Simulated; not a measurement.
# V_S (−1) in a 54-atom cell of MgS (Fm-3m)

How does the lattice of MgS (Fm-3m) respond to V_S at charge −1, and which states lie at the filling edge? The model is a cell of 54 host atoms with 1 S taken out.

Calculated with an electronic-structure code; plane-wave PAW DFT, PBEsol; relaxation and single points of a defect supercell at fixed charge in a uniform background.

### 1. The structure

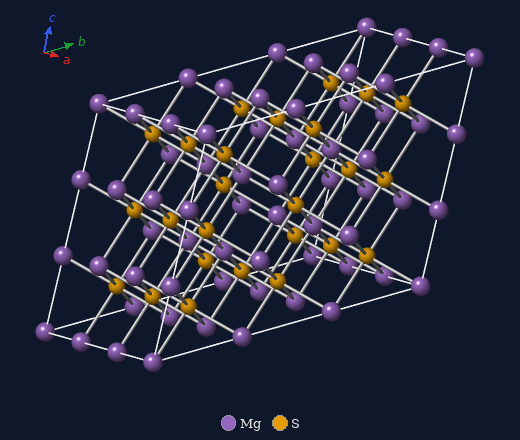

Start, viewed slightly off an axis; magnesium purple, sulfur orange. Bonds to atoms that aren't drawn are left out. Some periodic images of atoms are drawn too.

The cell holds 53 atoms: 27 Mg and 26 S. Cell: a = 10.992 Å, b = 10.992 Å, c = 10.992 Å, α = 60.0°, β = 60.0°, γ = 60.0°. It derives from MgS (space group Fm-3m). Nearest the centre at fractional (0.500, 0.500, 0.500): Mg50 at 2.59 Å, Mg46 at 2.59 Å, Mg34 at 2.59 Å, Mg28 at 2.59 Å, Mg32 at 2.59 Å, Mg44 at 2.59 Å, S26 at 3.66 Å, S24 at 3.66 Å. The cell carries charge −1.

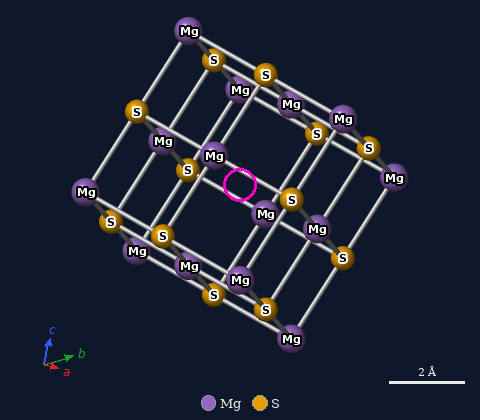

The atoms within 5 Å of the centre. A ring marks the centre wherever it is empty.

Known beforehand: the electronic dielectric constant, 5.53, and the static one, 14.81, from a response run on this crystal (DFPT, PBEsol) at that run's own cell.

The cell's shortest repeat is 11.0 Å.

The total moment is held at 1 μB.

### 2. Geometry, PBEsol

Each atom starts 0.05 Å or so off its site in a random direction: a symmetric start keeps its symmetry, and would miss off-centre moves and Jahn–Teller distortions. Forces are taken at one point at (¼, ¼, ¼). The cell holds 1 electron more than the neutral one, with a uniform background that keeps it neutral on the whole. The electron count is odd, so at least one spin is unpaired; this run locks the moment at 1 μB.

qm1_M1.relax/input.yaml reads:

```yaml
crystal:
  lattice:
    - [0.0, 7.77285385, 7.77285385]
    - [7.77285385, 0.0, 7.77285385]
    - [7.77285385, 7.77285385, 0.0]
  atoms:
    - { symbol: Mg, position: [0.0, 0.0, 0.0] }
    - { symbol: S, position: [0.16666667, 0.16666667, 0.16666667] }
    - { symbol: Mg, position: [0.0, 0.0, 0.33333333] }
    - { symbol: S, position: [0.16666667, 0.16666667, 0.5] }
    - { symbol: Mg, position: [0.0, 0.0, 0.66666667] }
    - { symbol: S, position: [0.16666667, 0.16666667, 0.83333333] }
    - { symbol: Mg, position: [0.0, 0.33333333, 0.0] }
    - { symbol: S, position: [0.16666667, 0.5, 0.16666667] }
    - { symbol: Mg, position: [0.0, 0.33333333, 0.33333333] }
    - { symbol: S, position: [0.16666667, 0.5, 0.5] }
    - { symbol: Mg, position: [0.0, 0.33333333, 0.66666667] }
    - { symbol: S, position: [0.16666667, 0.5, 0.83333333] }
    - { symbol: Mg, position: [0.0, 0.66666667, 0.0] }
    - { symbol: S, position: [0.16666667, 0.83333333, 0.16666667] }
    - { symbol: Mg, position: [0.0, 0.66666667, 0.33333333] }
    - { symbol: S, position: [0.16666667, 0.83333333, 0.5] }
    - { symbol: Mg, position: [0.0, 0.66666667, 0.66666667] }
    - { symbol: S, position: [0.16666667, 0.83333333, 0.83333333] }
    - { symbol: Mg, position: [0.33333333, 0.0, 0.0] }
    - { symbol: S, position: [0.5, 0.16666667, 0.16666667] }
    - { symbol: Mg, position: [0.33333333, 0.0, 0.33333333] }
    - { symbol: S, position: [0.5, 0.16666667, 0.5] }
    - { symbol: Mg, position: [0.33333333, 0.0, 0.66666667] }
    - { symbol: S, position: [0.5, 0.16666667, 0.83333333] }
    - { symbol: Mg, position: [0.33333333, 0.33333333, 0.0] }
    - { symbol: S, position: [0.5, 0.5, 0.16666667] }
    - { symbol: Mg, position: [0.33333333, 0.33333333, 0.33333333] }
    - { symbol: Mg, position: [0.33333333, 0.33333333, 0.66666667] }
    - { symbol: S, position: [0.5, 0.5, 0.83333333] }
    - { symbol: Mg, position: [0.33333333, 0.66666667, 0.0] }
    - { symbol: S, position: [0.5, 0.83333333, 0.16666667] }
    - { symbol: Mg, position: [0.33333333, 0.66666667, 0.33333333] }
    - { symbol: S, position: [0.5, 0.83333333, 0.5] }
    - { symbol: Mg, position: [0.33333333, 0.66666667, 0.66666667] }
    - { symbol: S, position: [0.5, 0.83333333, 0.83333333] }
    - { symbol: Mg, position: [0.66666667, 0.0, 0.0] }
    - { symbol: S, position: [0.83333333, 0.16666667, 0.16666667] }
    - { symbol: Mg, position: [0.66666667, 0.0, 0.33333333] }
    - { symbol: S, position: [0.83333333, 0.16666667, 0.5] }
    - { symbol: Mg, position: [0.66666667, 0.0, 0.66666667] }
    - { symbol: S, position: [0.83333333, 0.16666667, 0.83333333] }
    - { symbol: Mg, position: [0.66666667, 0.33333333, 0.0] }
    - { symbol: S, position: [0.83333333, 0.5, 0.16666667] }
    - { symbol: Mg, position: [0.66666667, 0.33333333, 0.33333333] }
    - { symbol: S, position: [0.83333333, 0.5, 0.5] }
    - { symbol: Mg, position: [0.66666667, 0.33333333, 0.66666667] }
    - { symbol: S, position: [0.83333333, 0.5, 0.83333333] }
    - { symbol: Mg, position: [0.66666667, 0.66666667, 0.0] }
    - { symbol: S, position: [0.83333333, 0.83333333, 0.16666667] }
    - { symbol: Mg, position: [0.66666667, 0.66666667, 0.33333333] }
    - { symbol: S, position: [0.83333333, 0.83333333, 0.5] }
    - { symbol: Mg, position: [0.66666667, 0.66666667, 0.66666667] }
    - { symbol: S, position: [0.83333333, 0.83333333, 0.83333333] }
  host:
    repeats: [3, 3, 3]
    atoms:
      - { symbol: Mg, position: [0.0, 0.0, 0.0] }
      - { symbol: S, position: [0.5, 0.5, 0.5] }
total_charge: -1
basis:
  ecutwfc: 420
  xc_grid: 2
hamiltonian:
  xc: pbesol
kpoints:
  mp_grid: { grid: [1, 1, 1], shift: [0.25, 0.25, 0.25] }
magnetization:
  spin_polarized: true
  initial_magnetization: 1
  spin_locking: { lock_magnetization: hard }
scf:
  occupations: { method: fixed }
  max_iter: 100
output:
  forces: true
  charged_corrections:
    epsilon: 5.53
    static_epsilon: 14.81
    defect_position: [0.5, 0.5, 0.5]
relax:
  f_tol: 0.02
  max_steps: 80
  random_displacement: { amplitude: 0.05, seed: 742 }
checkpoint:
  write: "../qm1_M1.relax.run"
  compress: false
  write_wavefunctions: true
  write_every: 100000
```

On the command line:

```bash
dft run input.yaml --threads 4 --pin off --max-ram 7536MiB --backend cpu --events-out ev --progress --plain --runs-dir out
```

Numbers of over 12 decimals in the logs are rounded to 6 here.

Log:

```text
[... repeated set-up lines and file paths are left out, and long positions are rounded to six places ...]
Engine: dft, aarch64-unknown-linux-gnu
Pseudopotentials: kind: paw
Pseudopotential: Mg, paw, valence charge 10, recommended cutoff 420 eV (normal), Mg.paw
Pseudopotential: S, paw, valence charge 6, recommended cutoff 420 eV (normal), S.paw
Functional definition: PBEsol
  exchange = pbesol_x
  correlation = pbesol_c
Crystal: 53 atoms, lattice volume = 939.229 Å³
Basis set: ecut = 420 eV, 18197 PW (Γ), exchange–correlation on 150×150×150 points (8 copies of the dense FFT grid, shifted against one another)
Bands: 267, of which v1, the nominal top of the filled ones, is band 214 counted from 1 (213 counted from 0)
Symmetry: 1 space group operations
k-points: 1
Non-local potential: Mg, projectors of the file, l = 0: 3, l = 1: 2, l = 2: 1
Non-local potential: S, projectors of the file, l = 0: 2, l = 1: 2, l = 2: 2
PAW form: soft (Blöchl's): semilocal exchange-correlation on the pseudo side does not see the compensation charge
PAW frozen core: Mg, regenerated for the run's functional, and the local potential with it (the file was generated under x = pbe(κ = 0.804, μ = 0.219515), c = pbe(β = 0.066725))
PAW frozen core: S, regenerated for the run's functional, and the local potential with it (the file was generated under x = pbe(κ = 0.804, μ = 0.219515), c = pbe(β = 0.066725))
PAW one-centre angular grid: Mg, 110 points (default); XC on 64 Gauss nodes
PAW one-centre angular grid: S, 110 points (default); XC on 64 Gauss nodes
Initial density: superposition of atomic densities (chi_scale 0.1, normalization cell, long waves kept (reshape's long-wave potential 0.15 eV rms))
Starting moments: Σ|m| = 1 μB on 53 of 53 sites
Initial wavefunctions: pseudopotential atomic-orbital guess
Functional: x = pbesol(κ = 0.804, μ = 0.123457), c = pbesol(β = 0.046)
iter 1 solved again at ethr=1.78e-3 eV; its pass at ethr=3.10e-3 eV (dr2=7.60e0 eV) is discarded
SCF iter   1: F=—  HF=-74696.581993 eV  |F-HF|=—  |Δ(HF+E_count)|=         —  Δρ=1.62e-2 (↑1.41e-2 ↓1.62e-2)  dr2=7.59e0  dr2_m=2.33e-2  M=1.000 μB ∫|m|=1.002 μB  β_m=0.30  ethr=1.78e-3  ⟨swp⟩=1.0  Hψ=2410  notcnv=0  defer=90
preconditioner: auto → Resta (q_TF=auto, 2.392 Å⁻¹)  ε∞=3.8  [insulator: Δε(μ)=0.197 eV  Ē_g=10.440 eV  n_scr=228 (ndim 8)  ℏωp=17.6 eV  f_vac=0.000  ε∞_Penn≈3.8]
spin=Collinear: Resta preconditioning applied to the charge; magnetization (m = ρ↑ − ρ↓) channel mixes plain (no charge-response kernel on spin).
SCF iter   2: F=—  HF=-74695.935218 eV  |F-HF|=—  |Δ(HF+E_count)|=   6.47e-1  Δρ=1.15e-2 (↑1.01e-2 ↓1.15e-2)  dr2=3.53e0  dr2_m=1.12e-2  M=1.000 μB ∫|m|=1.003 μB  β_m=0.62  ethr=1.78e-3  ⟨swp⟩=2.0  Hψ=453  notcnv=0  defer=101
SCF iter   3: F=—  HF=-74695.913502 eV  |F-HF|=—  |Δ(HF+E_count)|=   2.17e-2  Δρ=1.90e-3 (↑1.82e-3 ↓1.90e-3)  dr2=1.11e-1  dr2_m=2.47e-4  M=1.000 μB ∫|m|=1.048 μB  β_m=0.75  ethr=8.26e-4  ⟨swp⟩=3.0  Hψ=956  notcnv=0  defer=100
SCF iter   4: F=—  HF=-74695.952146 eV  |F-HF|=—  |Δ(HF+E_count)|=   3.86e-2  Δρ=2.87e-4 (↑2.87e-4 ↓2.81e-4)  dr2=3.34e-3  dr2_m=3.58e-5  M=1.000 μB ∫|m|=1.068 μB  β_m=0.81  ethr=2.60e-5  ⟨swp⟩=4.0  Hψ=608  notcnv=0  defer=103
SCF iter   5: F=—  HF=-74695.952522 eV  |F-HF|=—  |Δ(HF+E_count)|=   3.76e-4  Δρ=9.27e-5 (↑8.99e-5 ↓9.27e-5)  dr2=2.82e-4  dr2_m=2.14e-6  M=1.000 μB ∫|m|=1.071 μB  β_m=0.88  ethr=7.81e-7  ⟨swp⟩=2.0  Hψ=723  notcnv=0  defer=103
SCF iter   6: F=—  HF=-74695.952595 eV  |F-HF|=—  |Δ(HF+E_count)|=   7.30e-5  Δρ=1.46e-5 (↑1.46e-5 ↓1.41e-5)  dr2=9.36e-6  dr2_m=6.10e-8  M=1.000 μB ∫|m|=1.072 μB  β_m=0.94  ethr=2.34e-9  ⟨swp⟩=4.0  Hψ=2026  notcnv=0
SCF iter   7: F=-74695.952596 eV  HF=-74695.952597 eV  |F-HF|=5.11e-7  |Δ(HF+E_count)|=   2.10e-6  Δρ=3.24e-6 (↑3.24e-6 ↓3.11e-6)  dr2=7.88e-7  dr2_m=1.85e-9  M=1.000 μB ∫|m|=1.072 μB  ethr=2.19e-9  ⟨swp⟩=4.0  Hψ=1130  notcnv=0
SCF 1 converged in 7 iterations: F = -74695.952596 eV  dr2 = 7.88e-7
  greatest PAW one-centre occupation: 1.000 electrons in one spin orbital (limit 2), on the Mg atom at site 0 (counted from 0), in its partial waves of l = 0
relax step   1: F+E_penalty+E_count = -74695.95259636 eV  Δ(F+E_penalty+E_count) = +0.000e0 eV  max|allowed force component| = 5.613e-1 eV/Å  Δτ_max = 0.0000 Å  (7 SCF iters, dr2 threshold 1.00e-5 eV, accepted)
[... the SCF cycles and remarks between the steps are left out from here to the last step ...]
relax step   2: F+E_penalty+E_count = -74696.33479872 eV  Δ(F+E_penalty+E_count) = -3.822e-1 eV  max|allowed force component| = 2.638e-1 eV/Å  Δτ_max = 0.1144 Å  (5 SCF iters, dr2 threshold 1.97e-5 eV, accepted)
relax step   3: F+E_penalty+E_count = -74696.44738523 eV  Δ(F+E_penalty+E_count) = -1.126e-1 eV  max|allowed force component| = 5.698e-2 eV/Å  Δτ_max = 0.0547 Å  (6 SCF iters, dr2 threshold 4.35e-6 eV, accepted)
relax step   4: F+E_penalty+E_count = -74696.45100047 eV  Δ(F+E_penalty+E_count) = -3.615e-3 eV  max|allowed force component| = 2.355e-2 eV/Å  Δτ_max = 0.0188 Å  (6 SCF iters, accepted)
SCF iter   1: F=—  HF=-74696.452310 eV  |F-HF|=—  |Δ(HF+E_count)|=         —  Δρ=1.67e-4 (↑1.67e-4 ↓1.46e-4)  dr2=1.24e-3  dr2_m=2.93e-5  M=1.000 μB ∫|m|=1.068 μB  β_m=0.30  ethr=2.93e-6  ⟨swp⟩=5.0  Hψ=955  notcnv=0  defer=102
SCF iter   2: F=—  HF=-74696.452231 eV  |F-HF|=—  |Δ(HF+E_count)|=   7.91e-5  Δρ=1.19e-4 (↑1.19e-4 ↓1.06e-4)  dr2=5.78e-4  dr2_m=1.34e-5  M=1.000 μB ∫|m|=1.068 μB  β_m=0.64  ethr=2.90e-7  ⟨swp⟩=1.5  Hψ=573  notcnv=0  defer=102
SCF iter   3: F=—  HF=-74696.452134 eV  |F-HF|=—  |Δ(HF+E_count)|=   9.63e-5  Δρ=1.29e-5 (↑1.26e-5 ↓1.29e-5)  dr2=5.91e-6  dr2_m=6.02e-8  M=1.000 μB ∫|m|=1.066 μB  β_m=0.75  ethr=1.35e-7  ⟨swp⟩=2.5  Hψ=697  notcnv=0  defer=99
SCF iter   4: F=—  HF=-74696.451790 eV  |F-HF|=—  |Δ(HF+E_count)|=   3.44e-4  Δρ=3.13e-6 (↑2.93e-6 ↓3.13e-6)  dr2=3.82e-7  dr2_m=4.25e-9  M=1.000 μB ∫|m|=1.066 μB  β_m=0.87  ethr=1.38e-9  ⟨swp⟩=2.0  Hψ=683  notcnv=0  defer=92
iter 5 did not close the SCF: its close was put off for a magnetic moment that had not settled (scf_convergence_deferred on its scf_iter line)
SCF iter   5: F=-74696.451790 eV  HF=-74696.451790 eV  |F-HF|=1.41e-8  |Δ(HF+E_count)|=   3.64e-8  Δρ=6.44e-7 (↑6.44e-7 ↓6.26e-7)  dr2=2.81e-8  dr2_m=5.73e-10  M=1.000 μB ∫|m|=1.066 μB  β_m=0.92  ethr=2.34e-11  ⟨swp⟩=4.0  Hψ=1398  notcnv=0
SCF iter   6: F=-74696.451790 eV  HF=-74696.451790 eV  |F-HF|=9.75e-10  |Δ(HF+E_count)|=  4.07e-10  Δρ=1.71e-7 (↑1.59e-7 ↓1.71e-7)  dr2=1.93e-9  dr2_m=1.46e-11  M=1.000 μB ∫|m|=1.066 μB  ethr=6.59e-12  ⟨swp⟩=1.0  Hψ=1229  notcnv=0
SCF 5 converged in 6 iterations: F = -74696.451790 eV  dr2 = 1.93e-9
relax step   5: F+E_penalty+E_count = -74696.45179023 eV  Δ(F+E_penalty+E_count) = -7.898e-4 eV  max|allowed force component| = 9.659e-3 eV/Å  Δτ_max = 0.0104 Å  (6 SCF iters, accepted)
NSCF: frozen V_eff on 1 k-points
the search or the solves at the SCF's close may have found levels that the self-consistency loop had missed (the run counts none). By its estimate they hold under 1e-12 electrons; where the run keeps them, the occupations were computed again with them
the band table was solved once a step of the walk had ended and its energy, with any forces and stress, was formed, with the checks that follow a solve (2254 applications of the Hamiltonian). They found nothing against the state; [...]
SCF converged after 6 iterations
Stability checked in part: among states of this total moment the steps that led to this state did not find it unstable. No probe was made; neither looks for a lower state of another moment (fixed_total_moment; see scf.lower_state_search)
Magnetization: 1.0000 μB (214.0000 up, 213.0000 down)
Absolute magnetization: 1.0667 μB (∫|ρ↑−ρ↓|, with the PAW one-centre terms)
Spin contamination: 0.0015 ħ² per cell (⟨S²⟩ above its minimum at these occupations)
Per-site moments (μB) at R_I (Å): [(0.021536, 1.075741), (0.00270354, 1.067842), (0.010262, 1.065718), [... 50 left out ...]
Free energy (F): -74696.451790 eV
Harris-Foulkes:  -74696.451790 eV  (|F-HF|=9.75e-10)
Internal energy: -74696.451790 eV  (E = F + TS)
E sigma→0 (E₀):  -74696.451790 eV
Fermi energy:    9.634116 (↑ 9.634116, ↓ 7.407017) eV
--- Per-component energies (eV) ---
  E_band       = -8951.191339
  E_kinetic    = 4908.592810
  E_local      = -45059.964732  (includes V_loc(G=0)·N_el)
  E_nonlocal   = 3329.221262
  E_hartree    = 16040.529926
  E_xc         = -3324.695416
  E_vxc        = -3343.648447  (∫ρ·V_xc dr)
  E_paw        = -22790.057310  (= ΣΔE_a)
  E_vpaw       = -866.452261  (= ΣTr[D̂ρ^β])
  E_aug_tail   = -0.000063  (compensation charges beyond the density's cutoff)
  E_ewald      = -27803.278231
  E_core_change = 3.199963  (= ΣΔE_core)
  E_smearing   = -0.000000  (= −TS)
  E_closure    = 0.000000  (closes the sum)
  E_deformation_potential = -13.416468  (in the stress; not in F)
  Σ components = -74696.451790   (vs F -74696.451790, Δ=0.00e0)
--- Forces (eV/Å), atoms counted from 1 ---
  atom   1  Mg    -0.00293003     0.00015092     0.00198976
  atom   2  S      0.00024282    -0.00179977    -0.00547332
  [... 23 atoms left out ...]
  atom  26  S      0.00060347    -0.00249558     0.00127120
  [... 1 atom left out ...]
  atom  28  Mg    -0.00245270     0.00333416     0.00731745
  [... 3 atoms left out ...]
  atom  32  Mg    -0.00126761    -0.00255277     0.00256080
  [... 1 atom left out ...]
  atom  34  Mg    -0.00167801     0.00265476     0.00370048
  [... 4 atoms left out ...]
  atom  39  S     -0.00037378     0.00098979    -0.00249520
  [... 3 atoms left out ...]
  atom  43  S      0.00267189     0.00020056     0.00081821
  atom  44  Mg    -0.00095290     0.00000857    -0.00417345
  atom  45  S      0.00494878     0.00729139    -0.00089474
  atom  46  Mg     0.00109253    -0.00267290     0.00175956
  [... 3 atoms left out ...]
  atom  50  Mg    -0.00044483    -0.00268353     0.00885835
  [... 3 atoms left out ...]
  max |Σ_I F_I| component: 1.35e-5 eV/Å
--- Charged-cell corrections in eV (Makov–Payne, q = -1.000 e, ε = 14.810) ---
  F (periodic)     = -74696.451790  (uncorrected; the corrections below are reported, never added to it)
  E_corr1          = +0.143378  (monopole, q²α_M/2εL)
  F Makov-Payne    = -74696.308412  (F + E_corr1; no measured alignment; for a localised charge, not one spread in a band: unchecked)
  no potential alignment in this run, which stands beside a crystal: run the host's input off dft write-host-input, and read the two finished runs by dft place-levels (neither reads a slab, a wire or a sheet, whose cell leaves a vacuum)
--- Band table (eV) ---
  k-point 0 ↑: bands = ["-68.1325", "-68.1321", "-68.1320", "-68.1320", [... 259 left out ...] "13.5925", "13.5928", "13.6033", "13.7536"]
  k-point 0 ↓: bands = ["-68.1323", "-68.1319", "-68.1318", "-68.1317", [... 259 left out ...] "13.6153", "13.6158", "13.6197", "13.7682"]
--- Relaxed structure (5 steps of the walk, 5 accepted, 0 SCFs on fresh bases) ---
  F+E_penalty+E_count = -74696.45179023 eV   max|allowed force component| = 9.659e-3 eV/Å
  atoms:
    - { symbol: Mg, position: [-0.000190, -0.000186, 0.000295] }
    - { symbol: S, position: [0.166844, 0.166822, 0.166810] }
    [... 23 atoms left out ...]
    - { symbol: S, position: [0.499581, 0.499325, 0.163645] }
    [... 1 atom left out ...]
    - { symbol: Mg, position: [0.340670, 0.340739, 0.655845] }
    [... 3 atoms left out ...]
    - { symbol: Mg, position: [0.341370, 0.654947, 0.341548] }
    [... 1 atom left out ...]
    - { symbol: Mg, position: [0.344413, 0.658761, 0.658993] }
    [... 4 atoms left out ...]
    - { symbol: S, position: [0.831457, 0.168475, 0.500018] }
    [... 3 atoms left out ...]
    - { symbol: S, position: [0.831451, 0.499869, 0.168497] }
    - { symbol: Mg, position: [0.655253, 0.341235, 0.341318] }
    - { symbol: S, position: [0.836311, 0.500391, 0.500413] }
    - { symbol: Mg, position: [0.658906, 0.344276, 0.659079] }
    [... 3 atoms left out ...]
    - { symbol: Mg, position: [0.658081, 0.657942, 0.345473] }
    [... 3 atoms left out ...]
```

Elapsed: 85 s, on 4 threads of Arm Neoverse V2, shared host; peak memory 2.8 GiB; 5.6 min of CPU time.

Relaxation path:

| step | energy less that of the first step (eV) | largest force component (eV/Å) |
| --- | --- | --- |
| 1 | 0.0000 | 0.5613 |
| 2 | -0.3822 | 0.2638 |
| 3 | -0.4948 | 0.0570 |
| 4 | -0.4984 | 0.0236 |
| 5 | -0.4992 | 0.0097 |

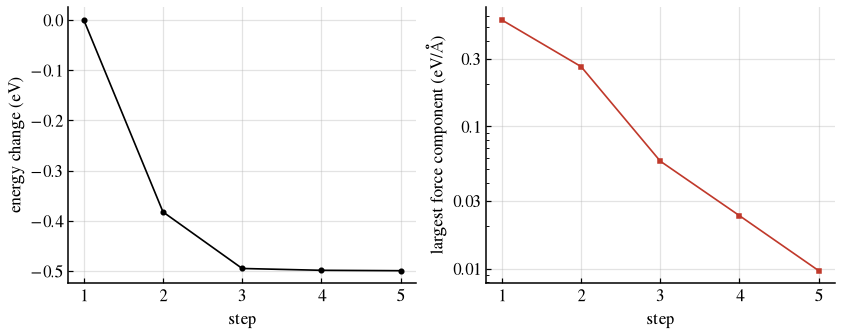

Energy and largest force along the relaxation.

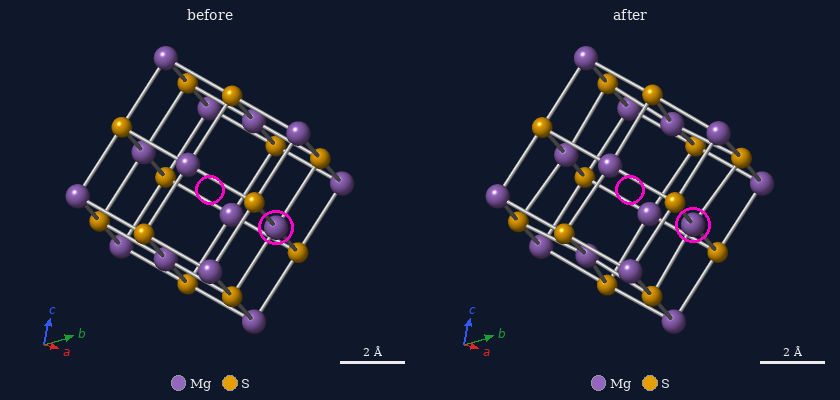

Before and after: the atoms that start within 5 Å of the centre. Mg50, which moves most, is ringed if it is among them. A ring with no atom in it marks the empty centre.

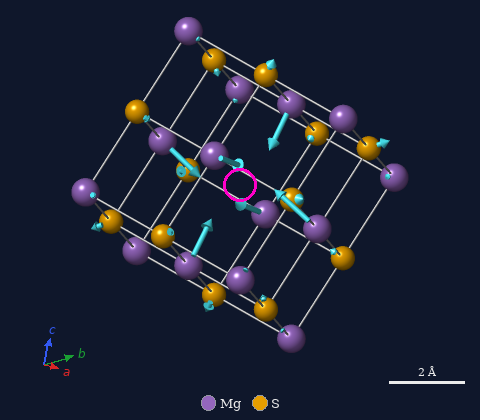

Displacements in the relaxation from the typed sites near the centre, exaggerated; the longest in the cell stands for 0.14 Å. A ring marks the centre wherever it is empty.

The atoms that moved most (Å, from the sites as typed, ahead of the random displacement):

| atom | dx | dy | dz | length |
| --- | --- | --- | --- | --- |
| Mg50 | 0.027 | 0.027 | -0.133 | 0.139 |
| Mg32 | -0.027 | 0.126 | -0.027 | 0.132 |
| Mg44 | 0.124 | -0.027 | -0.026 | 0.129 |
| Mg34 | -0.121 | 0.026 | 0.026 | 0.126 |
| Mg46 | 0.026 | -0.120 | 0.026 | 0.125 |
| Mg28 | -0.026 | -0.027 | 0.116 | 0.122 |
| S26 | -0.028 | -0.027 | -0.007 | 0.040 |
| S33 | 0.027 | 0.007 | 0.027 | 0.039 |

The largest force component ends at 0.0097 eV/Å, within the tolerance of 0.02 eV/Å. The energy fell by 0.50 eV, counted from the randomly displaced start.

The atoms nearest to the centre after the run:

| atom | distance (Å) |
| --- | --- |
| Mg50 | 2.457 |
| Mg32 | 2.465 |
| Mg44 | 2.468 |
| Mg34 | 2.470 |
| Mg46 | 2.472 |
| Mg28 | 2.477 |
| S12 | 3.643 |
| S31 | 3.643 |
| S16 | 3.644 |
| S43 | 3.644 |
| S39 | 3.644 |
| S24 | 3.644 |
| S29 | 3.701 |
| S45 | 3.701 |
| S33 | 3.701 |
| S10 | 3.701 |

(Continued in part 2 of 2.)

[Logs are printed without paths, hosts, clocks, repeated set-up lines and the standing remarks that a program may print on its own settings, such as how far it seeks lower states.]

[Hosts, paths, dates, database ids (printed as entryN), source tags and the programs' standing remarks are cut or masked in the printed files.]

[A defect's name tells the site on which it was built; relaxed atoms can leave that site.]

[For some hosts the program warned that the k-mesh of the response run may be too coarse for force constants and the static dielectric constant; such warnings are not shown here.]
